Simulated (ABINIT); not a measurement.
# Rhodium (Fm-3m): phonons and their coupling to the electrons

How strong is the electron-phonon coupling in Rhodium (Fm-3m)?

Program: ABINIT 10.8.3. Level of theory: DFT PBEsol, scalar-relativistic, plane waves, PseudoDojo norm-conserving pseudopotentials. Results are calculated unless marked as measured.

The database entry behind the starting cell differs from later determinations by our own check (an axis about 0.2 % short against later determinations), so it need not match the best structure at ambient conditions.

### 1. Starting point

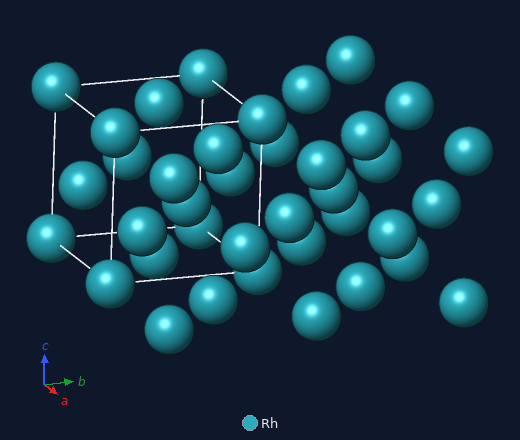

The cell as given, slightly off an axis (rhodium blue). 2×2×1 cells are drawn. This picture shows the conventional cell, with its axes. Some periodic images of atoms are drawn too.

### 2. A first look

A first run with smearing and empty bands tells whether the crystal has a gap, which decides between fixed occupations and smearing later on.

probe.abi

```
# ground state
tolvrs 1.0d-08
prtden 1
prtwf 1

# basis, mesh and filling
ecut 40.0
ngkpt 8 8 8
nshiftk 1
shiftk 0.0 0.0 0.0
istwfk *1
occopt 7
tsmear 0.005
nband 15
nstep 100
diemac 9.0
prtebands 0
prtgsr 0

# cell and atoms
acell 3*1.0 Angstrom
rprim 
    0.0 1.89785 1.89785
    1.89785 0.0 1.89785
    1.89785 1.89785 0.0
ntypat 1
znucl 45
natom 1
typat 1
xred 
    0.0 0.0 0.0
pp_dirpath "./pseudo"
pseudos "Rh.upf"
```

Started as:

```console
$ OMP_NUM_THREADS=1 mpirun -n 4 abinit probe.abi > probe.log
```

Numbers of over 12 decimals in the logs are rounded to 6 here.

probe.abo, the main output file:

```text
[banners, grids, parts of the stress and lines that vanish by symmetry left out]
- input  file    -> probe.abi
- output file    -> probe.abo
- root for input  files -> probei
[...]
Symmetries : space group Fm -3 m (#225); Bravais cF (face-center cubic)
[...]
mpw =        1139          nfft =       27000          nkpt =          29
[...]
== DATASET  1 ==================================================================
[...]
cutoff_energies: {ecut:  40.0, pawecutdg:  -1.0, }
[...]
ETOT  1  -117.15312218272    -1.172E+02 2.108E-01 1.244E+02
 ETOT  2  -117.17762147228    -2.450E-02 7.558E-03 1.383E+02
 ETOT  3  -117.21446691516    -3.685E-02 1.076E-02 5.202E-02
 ETOT  4  -117.21448765371    -2.074E-05 1.548E-03 6.496E-05
 ETOT  5  -117.21448766211    -8.405E-09 9.640E-04 3.498E-07
 ETOT  6  -117.21448766214    -2.498E-11 1.256E-04 8.018E-08
 ETOT  7  -117.21448766215    -1.765E-11 7.061E-05 7.838E-11
 At SCF step    7       vres2   =  7.84E-11 < tolvrs=  1.00E-08 =>converged.
[...]
sigma(1 1)=  1.13006438E-04  sigma(3 2)=  0.00000000E+00
  sigma(2 2)=  1.13006438E-04  sigma(3 1)=  0.00000000E+00
  sigma(3 3)=  1.13006438E-04  sigma(2 1)=  0.00000000E+00
[...]
convergence: {deltae: -1.765E-11, res2:  7.838E-11, residm:  7.061E-05, diffor: null, }
etotal    :  -1.17214488E+02
[...]
sigma(1 1)=  1.13006438E-04  sigma(3 2)=  0.00000000E+00
  sigma(2 2)=  1.13006438E-04  sigma(3 1)=  0.00000000E+00
  sigma(3 3)=  1.13006438E-04  sigma(2 1)=  0.00000000E+00
[...]
- sigma(1 1)=  3.32476419E+00  sigma(3 2)=  0.00000000E+00
- sigma(2 2)=  3.32476419E+00  sigma(3 1)=  0.00000000E+00
- sigma(3 3)=  3.32476419E+00  sigma(2 1)=  0.00000000E+00
[...]
fcart     -0.0000000000E+00 -0.0000000000E+00 -0.0000000000E+00
           strten      1.1300643788E-04  1.1300643788E-04  1.1300643788E-04
================================================================================

[key lines of the parts left out:]
pressure_GPa:  -3.3248E+00
```

Run time: 5.2 s. Hardware: 4 MPI ranks of Arm Neoverse V1, shared host.

Read from the output:

- volume per atom: 13.67 Å³
- pressure: -3.325 GPa
- gap on the k-mesh: 0 eV

No gap opens on this mesh, so smearing is kept; the printed pressure holds the stress of the finite basis too.

### 3. Relaxation

The harmonic expansion needs vanishing forces, and a free crystal bears no stress, so cell and atoms are brought to rest. Stress is more sensitive to the basis than forces are: the last 3 Ha under the cutoff are smoothed with ecutsm, and the cutoff is raised above that of the later runs.

relax.abi

```
# relaxation
ionmov 2
optcell 2
dilatmx 1.08
ntime 40
tolmxf 1.0d-05
tolvrs 1.0d-14
prtwf 0
prtden 0
chksymtnons 0

# basis, mesh and filling
ecut 49.0
ecutsm 3.0
ngkpt 12 12 12
nshiftk 1
shiftk 0.0 0.0 0.0
istwfk *1
occopt 7
tsmear 0.01
nband 15
nstep 100
diemac 1000000.0
prtebands 0
prtgsr 0

# cell and atoms
acell 3*1.0 Angstrom
rprim 
    0.0 1.89785 1.89785
    1.89785 0.0 1.89785
    1.89785 1.89785 0.0
ntypat 1
znucl 45
natom 1
typat 1
xred 
    0.0 0.0 0.0
pp_dirpath "./pseudo"
pseudos "Rh.upf"
```

Started as:

```console
$ OMP_NUM_THREADS=1 mpirun -n 4 abinit relax.abi > relax.log
```

relax.abo, the main output file:

```text
[banners, grids, parts of the stress and lines that vanish by symmetry left out]
- input  file    -> relax.abi
- output file    -> relax.abo
- root for input  files -> relaxi
[...]
Symmetries : space group Fm -3 m (#225); Bravais cF (face-center cubic)
[...]
mpw =        1932          nfft =       46656          nkpt =          72
[...]
== DATASET  1 ==================================================================
[...]
cutoff_energies: {ecut:  49.0, pawecutdg:  -1.0, }
[...]
ETOT  1  -117.15017784830    -1.172E+02 3.177E-01 2.128E+02
 ETOT  2  -117.18415291890    -3.398E-02 1.127E-02 2.060E+02
 ETOT  3  -117.21659423048    -3.244E-02 6.350E-03 3.942E-02
 ETOT  4  -117.21660320904    -8.979E-06 3.829E-03 1.090E-03
 ETOT  5  -117.21660335164    -1.426E-07 2.033E-03 3.854E-06
[...]
At SCF step    9       vres2   =  7.40E-16 < tolvrs=  1.00E-14 =>converged.
[...]
sigma(1 1)=  9.57659023E-05  sigma(3 2)=  0.00000000E+00
  sigma(2 2)=  9.57659023E-05  sigma(3 1)=  0.00000000E+00
  sigma(3 3)=  9.57659023E-05  sigma(2 1)=  0.00000000E+00
[...]
convergence: {deltae: -1.279E-12, res2:  7.403E-16, residm:  5.201E-04, diffor: null, }
etotal    :  -1.17216603E+02
[...]
ETOT  1  -117.21525988481    -1.172E+02 5.981E-02 9.622E+00
[...]
At SCF step    8       vres2   =  1.72E-15 < tolvrs=  1.00E-14 =>converged.
[...]
sigma(1 1)=  1.21452337E-05  sigma(3 2)=  0.00000000E+00
  sigma(2 2)=  1.21452337E-05  sigma(3 1)=  0.00000000E+00
  sigma(3 3)=  1.21452337E-05  sigma(2 1)=  0.00000000E+00
[...]
convergence: {deltae: -1.464E-12, res2:  1.725E-15, residm:  5.376E-05, diffor: null, }
etotal    :  -1.17216646E+02
[...]
ETOT  1  -117.21661922741    -1.172E+02 1.009E-04 1.960E-01
[...]
At SCF step    7       vres2   =  5.32E-15 < tolvrs=  1.00E-14 =>converged.
[...]
sigma(1 1)= -2.11978812E-07  sigma(3 2)=  0.00000000E+00
  sigma(2 2)= -2.11978812E-07  sigma(3 1)=  0.00000000E+00
  sigma(3 3)= -2.11978812E-07  sigma(2 1)=  0.00000000E+00
[...]
convergence: {deltae: -1.634E-12, res2:  5.315E-15, residm:  4.756E-05, diffor: null, }
etotal    :  -1.17216647E+02
[...]
ETOT  1  -117.21664714095    -1.172E+02 4.335E-05 5.742E-05
[...]
ETOT  5  -117.21664714912    -4.363E-12 2.135E-05 9.085E-13
 ETOT  6  -117.21664714911     4.874E-12 3.073E-05 2.631E-15
 At SCF step    6       vres2   =  2.63E-15 < tolvrs=  1.00E-14 =>converged.
[...]
sigma(1 1)=  4.47464836E-10  sigma(3 2)=  0.00000000E+00
  sigma(2 2)=  4.47464871E-10  sigma(3 1)=  0.00000000E+00
  sigma(3 3)=  4.47464850E-10  sigma(2 1)=  0.00000000E+00
[...]
convergence: {deltae:  4.874E-12, res2:  2.631E-15, residm:  3.073E-05, diffor: null, }
etotal    :  -1.17216647E+02
[...]
At Broyd/MD step   4, gradients are converged :
[...]
sigma(1 1)=  4.47464836E-10  sigma(3 2)=  0.00000000E+00
  sigma(2 2)=  4.47464871E-10  sigma(3 1)=  0.00000000E+00
  sigma(3 3)=  4.47464850E-10  sigma(2 1)=  0.00000000E+00
[...]
- sigma(1 1)=  1.31648700E-05  sigma(3 2)=  0.00000000E+00
- sigma(2 2)=  1.31648710E-05  sigma(3 1)=  0.00000000E+00
- sigma(3 3)=  1.31648704E-05  sigma(2 1)=  0.00000000E+00
[...]
fcart     -0.0000000000E+00 -0.0000000000E+00 -0.0000000000E+00
           strten      4.4746483602E-10  4.4746487071E-10  4.4746484990E-10
================================================================================

[key lines of the parts left out:]
pressure_GPa:  -1.3165E-05
Total energy (etotal) [Ha]= -1.17216647149114E+02
```

It took 52 s on 4 MPI ranks.

Step by step:

```tsv
step	energy less that of the first step (eV)	largest force (eV/Å)	volume (Å³)
1	0.0000	0.0000	13.67
2	-0.0012	0.0000	13.55
3	-0.0012	0.0000	13.54
4	-0.0012	0.0000	13.54
```

```tsv
conventional cell, symmetrised	before	after	change
a (Å)	3.796	3.783	-0.3 %
b (Å)	3.796	3.783	-0.3 %
c (Å)	3.796	3.783	-0.3 %
volume (Å³/atom)	13.67	13.54	-1.0 %
```

The relaxed structure:

```
Rh
1.0
     0.00000    1.89163    1.89163
     1.89163    0.00000    1.89163
     1.89163    1.89163    0.00000
Rh
1
Direct
  0.00000 0.00000 0.00000
```

This step gave:

```yaml
volume_per_atom: 13.54 Å³
pressure: -1.32e-5 GPa
```

The volume changes by -1.0 % in this run and stands -1.0 % from the first cell.

### 4. Self-consistent run for the response

The response is built on these wavefunctions, so the potential is converged far more tightly than an energy would need. Smearing stays on, as the first look found no gap above 0.3 eV.

gs.abi

```
# ground state
tolvrs 1.0d-16
prtden 1
prtwf 1

# basis, mesh and filling
ecut 40.0
ngkpt 12 12 12
nshiftk 1
shiftk 0.0 0.0 0.0
istwfk *1
occopt 7
tsmear 0.01
nband 15
nstep 100
diemac 1000000.0
prtebands 0
prtgsr 0

# cell and atoms
acell 3*1.0 Angstrom
rprim 
    0.0 1.891626812 1.891626812
    1.891626812 0.0 1.891626812
    1.891626812 1.891626812 0.0
ntypat 1
znucl 45
natom 1
typat 1
xred 
    0.0 0.0 0.0
pp_dirpath "./pseudo"
pseudos "Rh.upf"
```

Started as:

```console
$ OMP_NUM_THREADS=1 mpirun -n 4 abinit gs.abi > gs.log
```

gs.abo, the main output file:

```text
[banners, grids, parts of the stress and lines that vanish by symmetry left out]
- input  file    -> gs.abi
- output file    -> gs.abo
- root for input  files -> gsi
[...]
Symmetries : space group Fm -3 m (#225); Bravais cF (face-center cubic)
[...]
mpw =        1125          nfft =       27000          nkpt =          72
[...]
== DATASET  1 ==================================================================
[...]
cutoff_energies: {ecut:  40.0, pawecutdg:  -1.0, }
[...]
ETOT  1  -117.15325543464    -1.172E+02 2.545E-01 1.253E+02
 ETOT  2  -117.18338386710    -3.013E-02 1.192E-02 1.222E+02
 ETOT  3  -117.21637810493    -3.299E-02 3.374E-03 8.802E-03
 ETOT  4  -117.21638301048    -4.906E-06 2.108E-03 4.603E-04
 ETOT  5  -117.21638311595    -1.055E-07 2.567E-03 8.102E-07
[...]
ETOT  9  -117.21638311610    -8.953E-13 6.471E-04 3.901E-15
 ETOT 10  -117.21638311610    -1.222E-12 2.296E-04 1.461E-18
 At SCF step   10       vres2   =  1.46E-18 < tolvrs=  1.00E-16 =>converged.
[...]
sigma(1 1)=  4.20053941E-05  sigma(3 2)=  0.00000000E+00
  sigma(2 2)=  4.20053941E-05  sigma(3 1)=  0.00000000E+00
  sigma(3 3)=  4.20053941E-05  sigma(2 1)=  0.00000000E+00
[...]
convergence: {deltae: -1.222E-12, res2:  1.461E-18, residm:  2.296E-04, diffor: null, }
etotal    :  -1.17216383E+02
[...]
sigma(1 1)=  4.20053941E-05  sigma(3 2)=  0.00000000E+00
  sigma(2 2)=  4.20053941E-05  sigma(3 1)=  0.00000000E+00
  sigma(3 3)=  4.20053941E-05  sigma(2 1)=  0.00000000E+00
[...]
- sigma(1 1)=  1.23584136E+00  sigma(3 2)=  0.00000000E+00
- sigma(2 2)=  1.23584136E+00  sigma(3 1)=  0.00000000E+00
- sigma(3 3)=  1.23584136E+00  sigma(2 1)=  0.00000000E+00
[...]
fcart     -0.0000000000E+00 -0.0000000000E+00 -0.0000000000E+00
           strten      4.2005394082E-05  4.2005394082E-05  4.2005394082E-05
================================================================================

[key lines of the parts left out:]
pressure_GPa:  -1.2358E+00
```

The job ended after 13 s (4 MPI ranks).

Read from the output:

```yaml
pressure: -1.236 GPa
```

The cell stands at -1.2 GPa: the relaxation ran with a smoothed and higher cutoff, and the difference is a stress of the finite basis.

(Continued in part 2 of 5.)

[Host names and launcher messages were left out of these logs when they were recorded.]

[Logs are printed without paths, hosts, clocks, repeated set-up lines and the standing remarks that a program may print on its own settings, such as how far it seeks lower states.]

[Hosts, paths, dates, database ids (printed as entryN), source tags and the programs' standing remarks are cut or masked in the printed files.]
